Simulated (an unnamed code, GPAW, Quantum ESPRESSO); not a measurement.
# GaN: valence-band photoemission, part 8 of 8

Wanted: projected DOS of GaN, weighted into photoemission and X-ray emission spectra, at several levels of theory.

unnamed code, Quantum ESPRESSO 7.5 and GPAW 26.7.0; DFT, PBEsol, plane-wave PAW, default files, scalar-relativistic (the session's first sound run).

So far. Step 5 (Quantum ESPRESSO: self-consistent run): At this level the gap is 1.68 eV on the k-mesh of the self-consistent run, which can miss the band edges. Step 8 (Quantum ESPRESSO: bands): On this path the gap is direct, 1.68 eV, with the valence top at Γ and the conduction bottom at Γ.

## (10) GPAW with atomic orbitals

This step: DFT, PBEsol, PAW datasets of GPAW, numerical atomic orbitals (LCAO), scalar-relativistic (GPAW 26.7.0).

An atomic-orbital basis pays off in large cells; this run shows what it costs in accuracy.

The input, run.py:

```python
import json
import numpy as np
from ase import Atoms
from ase.parallel import paropen
from gpaw import GPAW, PW, FermiDirac, Mixer, MixerDif, setup_paths

setup_paths.insert(0, '.')
atoms = Atoms(['Ga', 'N'],
              cell=[[0.0, 2.253501, 2.253501], [2.253501, 0.0, 2.253501], [2.253501, 2.253501, 0.0]],
              scaled_positions=[[0.0, 0.0, 0.0], [0.25, 0.25, 0.25]],
              pbc=(True, True, True))
params = dict(mode='lcao',
              xc='PBEsol',
              kpts={'size': (10, 10, 10), 'gamma': True},
              occupations=FermiDirac(0.02),
              nbands=-8,
              maxiter=200,
              txt='gs.txt',
              basis='dzp',
              h=0.2)
atoms.calc = calc = GPAW(**params)
atoms.get_potential_energy()
ef = calc.get_fermi_level()
nk, ns = len(calc.get_ibz_k_points()), calc.get_number_of_spins()
out = dict(free=atoms.get_potential_energy(force_consistent=True), ef=ef, nel=calc.get_number_of_electrons(), cell=atoms.cell[:], frac=atoms.get_scaled_positions(wrap=False),
           eig=[[calc.get_eigenvalues(k, s) for k in range(nk)] for s in range(ns)], forces=atoms.get_forces(apply_constraint=False))
dense = calc.fixed_density(kpts={'size': (16, 16, 16), 'gamma': True}, txt='dos.txt')
out['eig_dense'] = [[dense.get_eigenvalues(k, s) for k in range(len(dense.get_ibz_k_points()))] for s in range(ns)]
dos = dense.dos(shift_fermi_level=False)
e = ef + np.arange(-36, 12, 0.05)
out['e'], out['dos'] = e - ef, dos.raw_dos(e, width=0.1)
kpts = [[0.0, 0.0, 0.0], [-0.033333, -0.033333, 0.0], [-0.066667, -0.066667, 0.0], [-0.1, -0.1, 0.0], ..., [-0.5, -0.5, 0.0]]  # list cut here
bands = calc.fixed_density(kpts=kpts, symmetry='off', txt='bands.txt')
out['band_e'] = [[bands.get_eigenvalues(k, s) for k in range(len(kpts))] for s in range(ns)]
with paropen('out.json', 'w') as f:
    json.dump(out, f, default=lambda a: a.tolist())
```

The run is started by

```
gpaw-setup -f PBEsol Ga > setup.log
gpaw-setup -f PBEsol N > setup.log
OMP_NUM_THREADS=1 mpirun -n 4 gpaw python run.py > run.log
```

Numbers of over 12 decimals in the logs are rounded to 6 here.

The log of the run:

```text
__  _  _
 | _ |_)|_||  |
 |__||  | ||/\| - 26.7.0

units:  Angstrom and eV
cores:  4
OpenMP: True

Versions:

Paths:

Git-hashes:

OMP_NUM_THREADS: 1

Environment variables:
  GPAW_CPUPY:          False
  GPAW_DEBUG:          False
  GPAW_MPI_BACKEND:    cgpaw
  GPAW_MPI_OPTIONS:    None
  GPAW_NO_C_EXTENSION: False
  GPAW_NO_GPU_MPI:     False
  GPAW_TRACE:          False
  GPAW_USE_GPUS:       False

Input parameters:
  mode=LCAO(),
  basis={'default': 'dzp'},
  h=0.2,
  kpts=MonkhorstPack(size=(10, 10, 10), gamma=True),
  maxiter=200,
  nbands=-8,
  occupations=Occupations(name='fermi-dirac', width=0.02, fixmagmom=False),
  xc=XC(name='PBEsol')

           N
       Ga

Atoms  # Å, Bohr magnetons
|   | symbol |        x |        y |        z |    initial magnetic moments |
|---|--------|----------|----------|----------|-----------------------------|
| 0 |     Ga | 0.000000 | 0.000000 | 0.000000 | ( 0.0000,  0.0000,  0.0000) |
| 1 |      N | 1.126750 | 1.126750 | 1.126750 | ( 0.0000,  0.0000,  0.0000) |

Unit cell  # Å
| periodic |        x |        y |        z |  lengths |    angles |
|----------|----------|----------|----------|----------|-----------|
|      yes | 0.000000 | 2.253501 | 2.253501 | 3.186932 | 60.000000 |
|      yes | 2.253501 | 0.000000 | 2.253501 | 3.186932 | 60.000000 |
|      yes | 2.253501 | 2.253501 | 0.000000 | 3.186932 | 60.000000 |

Number of symmetries: 24
Symmetry operations  # r_c * U_cc + t_c -> r_c
|    | kind |            matrix            |
|----|------|------------------------------|
|  0 |  E   |  1, 0, 0,  0, 1, 0,  0, 0, 1 |
|  1 |  σ   |  1, 0, 0,  0, 0, 1,  0, 1, 0 |
|  2 |  σ   |  1, 0,-1,  0, 1,-1,  0, 0,-1 |
|  3 |  C3  |  1, 0,-1,  0, 0,-1,  0, 1,-1 |
|  4 |  C3  |  1,-1, 0,  0,-1, 1,  0,-1, 0 |
|  5 |  σ   |  1,-1, 0,  0,-1, 0,  0,-1, 1 |
|  6 |  σ   |  0, 1, 0,  1, 0, 0,  0, 0, 1 |
|  7 |  C3  |  0, 1, 0,  0, 0, 1,  1, 0, 0 |
|  8 |  C2  |  0, 1,-1,  1, 0,-1,  0, 0,-1 |
|  9 |  S4  |  0, 1,-1,  0, 0,-1,  1, 0,-1 |
| 10 |  C3  |  0, 0, 1,  1, 0, 0,  0, 1, 0 |
| 11 |  σ   |  0, 0, 1,  0, 1, 0,  1, 0, 0 |
| 12 |  S4  |  0, 0,-1,  1, 0,-1,  0, 1,-1 |
| 13 |  C3  |  0, 0,-1,  0, 1,-1,  1, 0,-1 |
| 14 |  S4  |  0,-1, 1,  1,-1, 0,  0,-1, 0 |
| 15 |  C2  |  0,-1, 1,  0,-1, 0,  1,-1, 0 |
| 16 |  C3  |  0,-1, 0,  1,-1, 0,  0,-1, 1 |
| 17 |  S4  |  0,-1, 0,  0,-1, 1,  1,-1, 0 |
| 18 |  S4  | -1, 1, 0, -1, 0, 1, -1, 0, 0 |
| 19 |  C3  | -1, 1, 0, -1, 0, 0, -1, 0, 1 |
| 20 |  C3  | -1, 0, 1, -1, 1, 0, -1, 0, 0 |
| 21 |  S4  | -1, 0, 1, -1, 0, 0, -1, 1, 0 |
| 22 |  σ   | -1, 0, 0, -1, 1, 0, -1, 0, 1 |
| 23 |  C2  | -1, 0, 0, -1, 0, 1, -1, 1, 0 |

BZ-sampling:
  Number of BZ points: 1000
  Number of IBZ points: 47

  Monkhorst-Pack size: [10, 10, 10]
  Monkhorst-Pack shift: [0.05, 0.05, 0.05]

K-points  # in reciprocal-cell coordinates
|     |                                coordinates |     weight |
|-----|--------------------------------------------|------------|
|   0 | (  0.00000000,   0.00000000,   0.00000000) | 0.00100000 |
|   1 | (  0.10000000,   0.10000000,   0.00000000) | 0.00600000 |
|   2 | (  0.10000000,   0.10000000,   0.10000000) | 0.00800000 |
|   3 | (  0.20000000,   0.10000000,   0.10000000) | 0.01200000 |
|   4 | (  0.20000000,   0.20000000,   0.00000000) | 0.00600000 |
|   5 | (  0.20000000,   0.20000000,   0.10000000) | 0.02400000 |
|   6 | (  0.20000000,   0.20000000,   0.20000000) | 0.00800000 |
|   7 | (  0.30000000,   0.20000000,   0.10000000) | 0.02400000 |
|   8 | (  0.30000000,   0.20000000,   0.20000000) | 0.02400000 |
|   9 | (  0.30000000,   0.30000000,   0.00000000) | 0.00600000 |
| ... |                                            |            |
|  46 | (  0.50000000,   0.50000000,   0.50000000) | 0.00400000 |

basis functions: 26
Spin-components: 1 (collinear spins)
Bands:           12
Projectors:      10
Spin-degeneracy: 2
Datatype:        <class 'complex'>

  Storage: CPU
  Wave functions: 234_624 bytes (58_656 per core)

Parallelization:
  kpt:    4
  domain: 1
  band:   1

Density:
  Valence electrons: 8.0
  Components: 1
  Grid points: [12 12 12]
  Charge: 0.0  # |e|

Potential:
  Grid points: [12 12 12]

species:
  Ga:
    name:    Gallium
    Z:       31.0
    valence: 3
    core:    28
    charge:  0.0  # [|e|]
    compensation charges:
      type: gauss
      rc: 0.37  # [Å]
      lmax: 2
    cutoffs:
      filter: 2.06  # [Å]
      core: 4.17  # [Å]
    projectors
    | kind |    occ | energy [eV] | rcut [Å] |
    |------|--------|-------------|----------|
    |   4s |  2.000 |      -8.959 |    1.164 |
    |   4p |  1.000 |      -2.572 |    1.164 |
    |    s |        |      18.252 |    1.164 |
    |    p |        |      24.640 |    1.164 |
    |    d |        |       0.000 |    1.164 |

    LCAO basis set for Ga:
      Name: dzp
      File: Ga.dzp.basis.gz
      Number of radial functions: 5
      Number of spherical harmonics: 13
        l=0, rc=7.2656 Bohr: 4s-sz confined orbital
        l=1, rc=10.3438 Bohr: 4p-sz confined orbital
        l=0, rc=4.1406 Bohr: 4s-dz split-valence wave
        l=1, rc=6.0938 Bohr: 4p-dz split-valence wave
        l=2, rc=10.3438 Bohr: d-type Gaussian polarization
      Number of RI-basis functions 0

  N:
    name:    Nitrogen
    Z:       7.0
    valence: 5
    core:    2
    charge:  0.0  # [|e|]
    compensation charges:
      type: gauss
      rc: 0.18  # [Å]
      lmax: 2
    cutoffs:
      filter: 1.11  # [Å]
      core: 0.96  # [Å]
    projectors
    | kind |    occ | energy [eV] | rcut [Å] |
    |------|--------|-------------|----------|
    |   2s |  2.000 |     -18.455 |    0.603 |
    |   2p |  3.000 |      -7.035 |    0.529 |
    |    s |        |       8.756 |    0.603 |
    |    p |        |      20.177 |    0.529 |
    |    d |        |       0.000 |    0.577 |

    LCAO basis set for N:
      Name: dzp
      File: N.dzp.basis.gz
      Number of radial functions: 5
      Number of spherical harmonics: 13
        l=0, rc=4.8594 Bohr: 2s-sz confined orbital
        l=1, rc=6.0625 Bohr: 2p-sz confined orbital
        l=0, rc=2.6094 Bohr: 2s-dz split-valence wave
        l=1, rc=3.2656 Bohr: 2p-dz split-valence wave
        l=2, rc=6.0625 Bohr: d-type Gaussian polarization
      Number of RI-basis functions 0

Reference energy: -54320.405483  # eV

eigensolver:
  <gpaw.new.lcao.eigensolver.LCAOEigensolver object at 0xf88d9ed5d90>
density mixing:
  MSR1-Mixer
  Pratt-step length: 0.05
  Maximum mixing coefficient: 0.75
  Old densities: 10
  SVD Regularization: 0.005
  Good broyden scale: 1.0
  Trust region scale: 1.0
  Backstep threshold: 4.0
[...]
|  3 |  C3  |  1, 0,-1,  0, 0,-1,  0, 1,-1 |
|  4 |  C3  |  1,-1, 0,  0,-1, 1,  0,-1, 0 |
|  5 |  σ   |  1,-1, 0,  0,-1, 0,  0,-1, 1 |
|  6 |  σ   |  0, 1, 0,  1, 0, 0,  0, 0, 1 |
|  7 |  C3  |  0, 1, 0,  0, 0, 1,  1, 0, 0 |
|  8 |  C2  |  0, 1,-1,  1, 0,-1,  0, 0,-1 |
|  9 |  S4  |  0, 1,-1,  0, 0,-1,  1, 0,-1 |
| 10 |  C3  |  0, 0, 1,  1, 0, 0,  0, 1, 0 |
| 11 |  σ   |  0, 0, 1,  0, 1, 0,  1, 0, 0 |
| 12 |  S4  |  0, 0,-1,  1, 0,-1,  0, 1,-1 |
| 13 |  C3  |  0, 0,-1,  0, 1,-1,  1, 0,-1 |
| 14 |  S4  |  0,-1, 1,  1,-1, 0,  0,-1, 0 |
| 15 |  C2  |  0,-1, 1,  0,-1, 0,  1,-1, 0 |
| 16 |  C3  |  0,-1, 0,  1,-1, 0,  0,-1, 1 |
| 17 |  S4  |  0,-1, 0,  0,-1, 1,  1,-1, 0 |
| 18 |  S4  | -1, 1, 0, -1, 0, 1, -1, 0, 0 |
| 19 |  C3  | -1, 1, 0, -1, 0, 0, -1, 0, 1 |
| 20 |  C3  | -1, 0, 1, -1, 1, 0, -1, 0, 0 |
| 21 |  S4  | -1, 0, 1, -1, 0, 0, -1, 1, 0 |
| 22 |  σ   | -1, 0, 0, -1, 1, 0, -1, 0, 1 |
| 23 |  C2  | -1, 0, 0, -1, 0, 1, -1, 1, 0 |

BZ-sampling:
  Number of BZ points: 1000
  Number of IBZ points: 47

  Monkhorst-Pack size: [10, 10, 10]
  Monkhorst-Pack shift: [0.05, 0.05, 0.05]

K-points  # in reciprocal-cell coordinates
|     |                                coordinates |     weight |
|-----|--------------------------------------------|------------|
|   0 | (  0.00000000,   0.00000000,   0.00000000) | 0.00100000 |
|   1 | (  0.10000000,   0.10000000,   0.00000000) | 0.00600000 |
|   2 | (  0.10000000,   0.10000000,   0.10000000) | 0.00800000 |
|   3 | (  0.20000000,   0.10000000,   0.10000000) | 0.01200000 |
|   4 | (  0.20000000,   0.20000000,   0.00000000) | 0.00600000 |
|   5 | (  0.20000000,   0.20000000,   0.10000000) | 0.02400000 |
|   6 | (  0.20000000,   0.20000000,   0.20000000) | 0.00800000 |
|   7 | (  0.30000000,   0.20000000,   0.10000000) | 0.02400000 |
|   8 | (  0.30000000,   0.20000000,   0.20000000) | 0.02400000 |
|   9 | (  0.30000000,   0.30000000,   0.00000000) | 0.00600000 |
| ... |                                            |            |
|  46 | (  0.50000000,   0.50000000,   0.50000000) | 0.00400000 |

basis functions: 26
Spin-components: 1 (collinear spins)
Bands:           12
Projectors:      10
Spin-degeneracy: 2
Datatype:        <class 'complex'>

  Storage: CPU
  Wave functions: 234_624 bytes (58_656 per core)

Parallelization:
  kpt:    4
  domain: 1
  band:   1

Density:
  Valence electrons: 8.0
  Components: 1
  Grid points: [12 12 12]
  Charge: 0.0  # |e|

Potential:
  Grid points: [12 12 12]

species:
  Ga:
    name:    Gallium
    Z:       31.0
    valence: 3
    core:    28
    charge:  0.0  # [|e|]
    compensation charges:
      type: gauss
      rc: 0.37  # [Å]
      lmax: 2
    cutoffs:
      filter: 2.06  # [Å]
      core: 4.17  # [Å]
    projectors
    | kind |    occ | energy [eV] | rcut [Å] |
    |------|--------|-------------|----------|
    |   4s |  2.000 |      -8.959 |    1.164 |
    |   4p |  1.000 |      -2.572 |    1.164 |
    |    s |        |      18.252 |    1.164 |
    |    p |        |      24.640 |    1.164 |
    |    d |        |       0.000 |    1.164 |

    LCAO basis set for Ga:
      Name: dzp
      File: Ga.dzp.basis.gz
      Number of radial functions: 5
      Number of spherical harmonics: 13
        l=0, rc=7.2656 Bohr: 4s-sz confined orbital
        l=1, rc=10.3438 Bohr: 4p-sz confined orbital
        l=0, rc=4.1406 Bohr: 4s-dz split-valence wave
        l=1, rc=6.0938 Bohr: 4p-dz split-valence wave
        l=2, rc=10.3438 Bohr: d-type Gaussian polarization
      Number of RI-basis functions 0

  N:
    name:    Nitrogen
    Z:       7.0
    valence: 5
    core:    2
    charge:  0.0  # [|e|]
    compensation charges:
      type: gauss
      rc: 0.18  # [Å]
      lmax: 2
    cutoffs:
      filter: 1.11  # [Å]
      core: 0.96  # [Å]
    projectors
    | kind |    occ | energy [eV] | rcut [Å] |
    |------|--------|-------------|----------|
    |   2s |  2.000 |     -18.455 |    0.603 |
    |   2p |  3.000 |      -7.035 |    0.529 |
    |    s |        |       8.756 |    0.603 |
    |    p |        |      20.177 |    0.529 |
    |    d |        |       0.000 |    0.577 |

    LCAO basis set for N:
      Name: dzp
      File: N.dzp.basis.gz
      Number of radial functions: 5
      Number of spherical harmonics: 13
        l=0, rc=4.8594 Bohr: 2s-sz confined orbital
        l=1, rc=6.0625 Bohr: 2p-sz confined orbital
        l=0, rc=2.6094 Bohr: 2s-dz split-valence wave
        l=1, rc=3.2656 Bohr: 2p-dz split-valence wave
        l=2, rc=6.0625 Bohr: d-type Gaussian polarization
      Number of RI-basis functions 0

Reference energy: -54320.405483  # eV

eigensolver:
  <gpaw.new.lcao.eigensolver.LCAOEigensolver object at 0xf88d9eb5ca0>
density mixing:
  MSR1-Mixer
  Pratt-step length: 0.05
  Maximum mixing coefficient: 0.75
  Old densities: 10
  SVD Regularization: 0.005
  Good broyden scale: 1.0
  Trust region scale: 1.0
  Backstep threshold: 4.0
  History deletion threshold: 6.0
  Fourier metric: weight=20.0, sigma=0.015

occupation numbers:
  Fermi-Dirac:
    width: 0.0200  # eV

FastPoissonSolver using
    Stencil: 12*3+1=37 point O(h^6) finite-difference Laplacian
    FFT axes: [np.int64(0), np.int64(1), np.int64(2)]
    FST axes: []

xc functional:
  name: PBEsol with 2 nearest neighbor stencil
interpolation: tri-quintic # 5. degree polynomial

convergence criteria:
- Maximum [total energy] change in last 3 cyles: 0.0005 eV / valence electron
- Maximum integral of absolute [dens]ity change: 0.0001 electrons / valence electron
- Maximum integral of absolute [eigenst]ate change: 4e-08 eV^2 / valence electron
maximum number of iterations: 200

SCF iterations
|iter     |      energy | eigst |  dens |
|---------|-------------|-------|-------|
|iter:   1|  -12.405949 |      c|       |
|iter:   2|  -12.127445 |      c| -0.67 |
|iter:   3|  -11.378794 |      c| -0.72 |
|iter:   4|  -11.374688 |      c| -1.38 |
|iter:   5|  -11.373573 |      c| -1.67 |
|iter:   6|  -11.373584c|      c| -3.38 |
|iter:   7|  -11.373593c|      c| -3.76 |
|iter:   8|  -11.373594c|      c| -4.79c|

Converged in 8 steps
Energy contributions relative to reference atoms: (reference = -54320.405483)

Energy contributions:
  Kinetic:          47.680205
  Coulomb:         -42.326390
  Zero:              1.207388
  External:          0.000000
  Xc:              -17.934798
  Entropy:          -0.000000
  Spinorbit:         0.000000
  ----------------------------
  Free energy:     -11.373594
  Extrapolated:    -11.373594

dipole moment: (-12.668477, -12.668477, -12.668477)  # |e|*Ang

Fermi level: 6.842
Eigenvalues  # (at kpt = [0.000, 0.000, 0.000])
| band index |      eig [eV] | occ [0-2] |
|------------|---------------|-----------|
|          0 |        -9.615 |     2.000 |
|          1 |         6.392 |     2.000 |
|          2 |         6.416 |     2.000 |
|          3 |         6.416 |     2.000 |
|          4 |         8.179 |     0.000 |
|          5 |        16.657 |     0.000 |
|          6 |        16.659 |     0.000 |
|          7 |        16.659 |     0.000 |
|          8 |        24.796 |     0.000 |
|          9 |        24.930 |     0.000 |
|         10 |        24.930 |     0.000 |
|         11 |        25.314 |     0.000 |

Gap: 1.763 eV
Transition (v -> c):
  (s=0, k=0, n=3, [0.00, 0.00, 0.00]) -> (s=0, k=0, n=4, [0.00, 0.00, 0.00])
No difference between direct/indirect transitions

Forces  # eV/Ang
|       x |       y |        z |
|---------|---------|----------|
| 0.00000 | 0.00000 | -0.00000 |  # Ga   0
| 0.00000 | 0.00000 | -0.00000 |  # N    1


Max RSS: 210.246  # MiB
```

This step gave:

* free energy: -11.37 eV
* Fermi energy: 6.842 eV
* gap on the path: 1.763 eV
* least direct gap on the path: 1.763 eV
* gap from the DOS mesh: 1.763 eV

The electronic bands at the labelled points (eV, zero at the valence-band maximum; v1 is the highest filled band, c1 the lowest empty one):

| point | v3 | v2 | v1 | c1 |
| --- | --- | --- | --- | --- |
| Γ | -0.02 | 0.00 | 0.00 | 1.76 |
| X | -6.33 | -2.81 | -2.79 | 3.31 |
| U | -6.00 | -4.45 | -2.26 | 5.01 |
| jump to K | -5.99 | -4.44 | -2.27 | 5.02 |
| Γ | -0.02 | 0.00 | 0.00 | 1.76 |
| L | -7.20 | -1.03 | -1.01 | 4.61 |
| W | -5.79 | -3.92 | -3.77 | 6.22 |
| X | -6.33 | -2.81 | -2.79 | 3.31 |

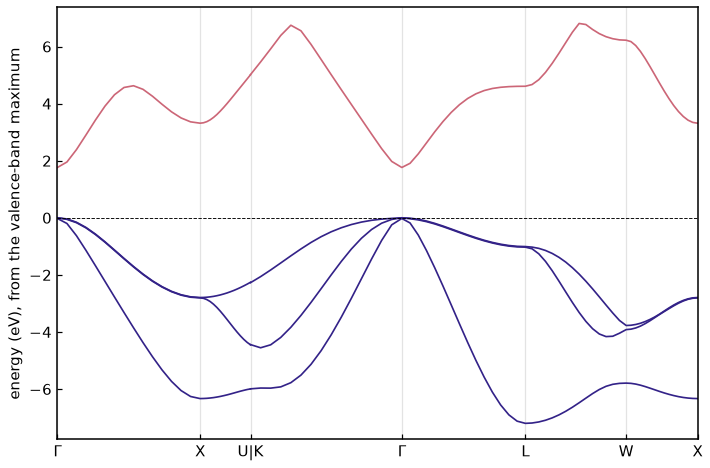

Electronic bands along the path; lines of filled and empty bands in two colours.

The DOS has structure finer than the step of the table below, so its rows give means over 1 eV, whole bins alone (the curve runs from -17.1 to 7.98 eV). Peaks (eV: height): -12.9: 1.48, -6.0: 2.02, -2.7: 1.37, -2.2: 1.53, -1.6: 1.39, 5.8: 1.08, 7.8: 2.17.

The DOS by E, zero at the valence-band maximum; means over each step:

| E (eV) | DOS (states/eV/cell) |
| --- | --- |
| -16 | 0.0708 |
| -15 | 0.315 |
| -14 | 0.704 |
| -13 | 0.910 |
| -12 | 0 |
| -11 | 0 |
| -10 | 0 |
| -9 | 0 |
| -8 | 0 |
| -7 | 0.216 |
| -6 | 1.12 |
| -5 | 0.338 |
| -4 | 0.721 |
| -3 | 1.06 |
| -2 | 1.29 |
| -1 | 1.06 |
| 0 | 0.186 |
| 1 | 0 |
| 2 | 0.00742 |
| 3 | 0.0539 |
| 4 | 0.281 |
| 5 | 0.770 |
| 6 | 0.725 |
| 7 | 0.480 |

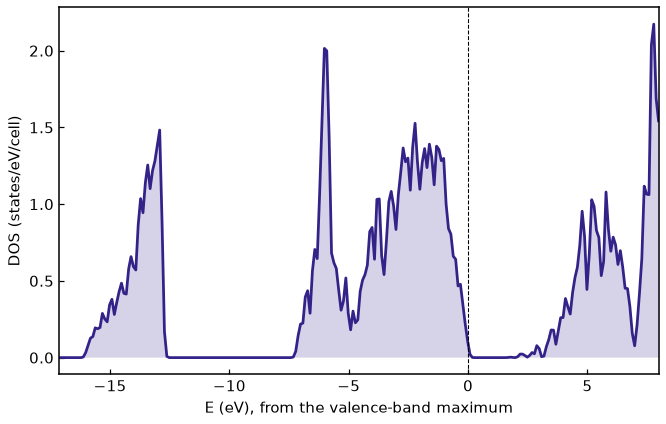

DOS, plotted against E.

## (11) One cell, several programs

Each program ran the same cell and functional with its own potentials and basis. Levels are from each run's zero of energy. The LCAO run uses a double-zeta polarised basis, which isn't converged: its levels can miss those of plane waves by tenths of an eV or more, filled ones included.

| quantity | unnamed code | QE | GPAW | GPAW LCAO |
| --- | --- | --- | --- | --- |
| gap on the path (eV) | 1.66 | 1.68 | 1.66 | 1.76 |

## (12) Results

```json
{
 "least gap on the mesh and the path": "1.66 eV",
 "strongest listed peak within 13 eV of the zero, at 1486.7 eV": "5.9 eV binding, mostly Ga 4s",
 "strongest listed peak within 13 eV of the zero, at 21.2 eV": "1.4 eV binding, mostly N 2p",
 "PBEsol (1.5 s on 4 threads)": "gap 1.66 eV, highest Al Kα peak within 13 eV at 5.9 eV (Ga 4s)",
 "spin–orbit (6.5 s on 4 threads)": "gap 1.66 eV, highest Al Kα peak within 13 eV at 5.9 eV (Ga 4s)",
 "LDA (1.5 s on 4 threads)": "gap 1.73 eV, highest Al Kα peak within 13 eV at 5.9 eV (Ga 4s)",
 "qe": "gap 1.68 eV, highest Al Kα peak within 13 eV at 11.5 eV (Ga 3d)"
}
```

GaN is an insulator or semiconductor at the base level (gap 1.66 eV), and its valence spectrum changes with photon energy as the shells' cross sections do. At 21.2 eV the valence spectrum has its highest listed peaks within 10.2 eV at 1.4 eV (N 2p) and 5.8 eV (N 2p). The shell named is the one with most of the intensity, cross sections included, not always the one with most states there. In the main run, from 1486.7 eV towards hard X-rays the Ga 4s share grows by 17 points, as its cross section falls more slowly with photon energy than those of the shells it gains on. With spin-orbit coupling on, the gap on the path stays within 0.02 eV. With LDA, the gap on the path moves from 1.66 to 1.73 eV. The plane-wave programs agree on the gap on the path to 0.02 eV. At 21.2 eV the area is led by N 2p (97 %), at 5414.7 eV by Ga 3d (64 %), a shell that the model's window at 21.2 eV leaves out. These are Kohn–Sham levels; self-energy shifts and satellites are missing. Semilocal functionals underbind filled localised shells, so the Ga 3d peak should lie deeper in a measurement, and spin–orbit coupling splits d and f lines of heavy atoms. Each run has its own recipe for the spectra (widths, photon energies, in some runs the light), so peak heights and places can differ between runs for that reason too. The structure comes from a computed Materials Project entry, not from a measurement. Semilocal Kohn–Sham gaps are too small as a rule.

[Logs are printed without paths, hosts, clocks, repeated set-up lines and the standing remarks that a program may print on its own settings, such as how far it seeks lower states.]

[Hosts, paths, dates, database ids (printed as entryN), source tags and the programs' standing remarks are cut or masked in the printed files.]

[Maps of the electrostatic potential energy from the unnamed code leave out the sawtooth potential of an applied field or a dipole correction, so their vacuum need not be flat; work functions include it.]

[Peak lists hold at most the 14 tallest peaks of each spectrum; further lines can be left out.]
